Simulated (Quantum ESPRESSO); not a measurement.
# KI: electron bands

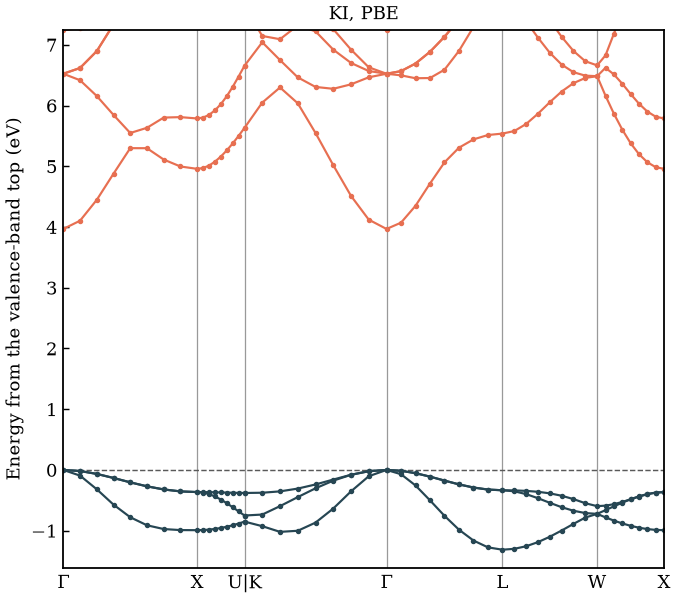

KI in the cubic space group Fm3̄m; a = 7.066 Å. The bands below were calculated in Quantum ESPRESSO with the PBE functional (a plane-wave cutoff of 1034 eV). Dots are the computed points. Zero is the top of the valence band.

Both band edges lie at Γ on this path. The smallest gap on the path, 3.97 eV, is a vertical one to within 0.01 eV. The uppermost set of filled bands, three in number, spans 1.3 eV on these lines. Gaps from PBE tend to fall short of measured ones, often by a third or more. The run leaves out spin–orbit coupling, which for I splits and shifts bands noticeably.

Measured cost of this study's runs, whether or not they are used above (Quantum ESPRESSO's pw.x, PBE, KI, 2 atoms, cutoff 76 Ry), all on 4 MPI ranks of Arm Neoverse V1, shared host:

| run | k-mesh | wall time |
| --- | --- | --- |
| SCF | 6×6×6 | 14 s |
| bands at fixed density | – | 16 s |

Each time is that of one step. Some steps read the files of earlier runs, which need not all be listed here.

[This study's Quantum ESPRESSO runs used version 7.5.]
